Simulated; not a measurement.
# Electronic density of states of ZrSeS

ZrSeS, trigonal, space group P3m1 (No. 156), a = 3.750 Å and c = 6.235 Å. Calculated with the LDA functional (a plane-wave cutoff of 420 eV and 12 × 12 × 6 k-points). The curves are smoothed (Gaussian, σ = 0.1 eV). Zero is the top of the valence band.

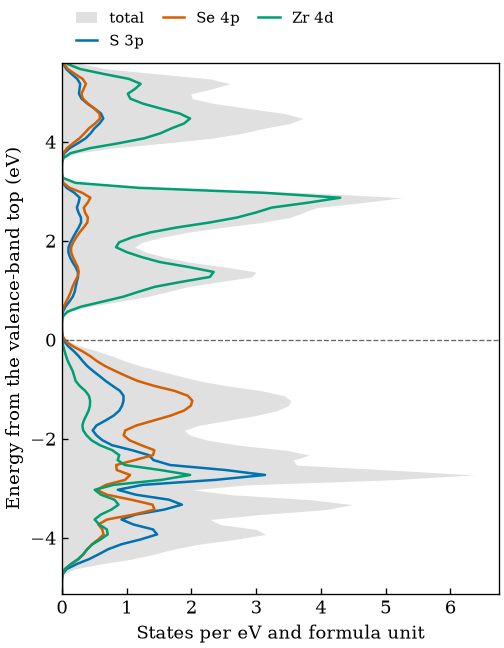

The uppermost 1 eV of the filled states is a mix of Se 4p (55 %) and S 3p (32 %). Above the gap of 0.6 eV, the first 1.5 eV of empty states are mostly Zr 4d (76 %). The upper valence band spans 4.5 eV and holds 12 electrons per formula unit.

LDA as a rule gives too small a gap. The structure is taken as given: this run doesn't tell whether it is the form that the compound takes at room conditions.

Cost of the run (SCF, fields at the nuclei and DOS, LDA, ZrSeS, 3 atoms, k-mesh 12×12×6, cutoff 420 eV, dense mesh 12×12×6): 8 s of wall time on 4 threads of Intel Xeon Platinum 8488C (Sapphire Rapids), shared host.
